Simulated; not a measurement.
# Effective band structure of Li₃Al₂

Li₃Al₂ (space group R3̄m, No. 166); a = 4.434 Å and c = 14.119 Å. Its primitive cell is 5 times as large as that of a simpler lattice with one atom a cell, if the elements that take turns on its sites are counted as one. Each dot is a state; its area is the share of a small-cell state that it holds at that k. Computed with r²SCAN (a plane-wave cutoff of 500 eV and 10 × 10 × 10 k-points). Zero is the Fermi level. Labels are those of the small cell's zone, taken as ideal and cubic; the true cell departs from that a little, so points that a cubic lattice makes alike can differ here.

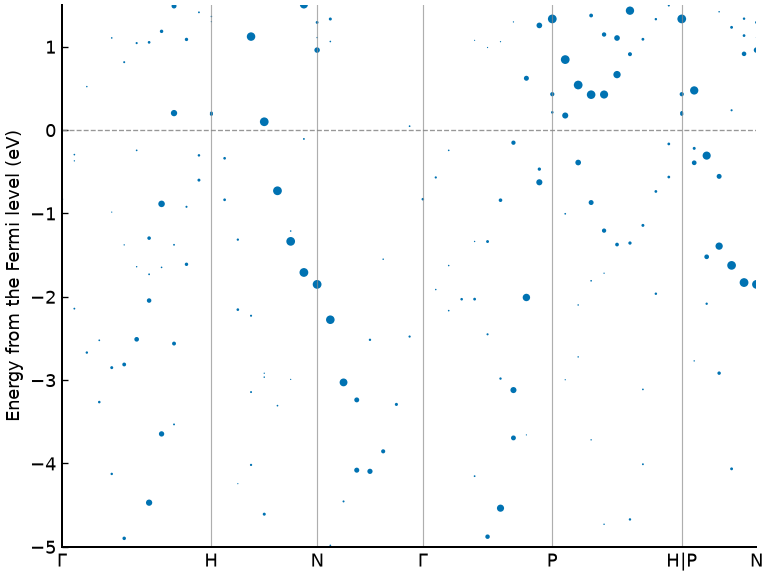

Between −5.0 eV and the Fermi level, 32 % of the weight lies in levels that hold at least 0.8 of a state (levels at one energy counted together), and 50 % in levels under half. Levels that share a state thus hold most of the filled weight in this range. Deeper bands aren't counted, and may be mixed less or more.

**Why are some of the bands faint?** The true cell is five times as large, so five wave vectors of the small cell fold onto one, and the order mixes their states. A state's shares over them add up to one. A state that is faint here has its weight at the others.

Spin–orbit coupling is left out. The structure is taken as given: this run doesn't tell whether it is the form that the compound takes at room conditions.

Measured cost: 30 s on 2 threads of Arm Neoverse V1, shared host (SCF, states at listed k-points, bands and DOS, r2SCAN, Li3Al2, 5 atoms, k-mesh 10×10×10, cutoff 500 eV, dense mesh 14×14×14).
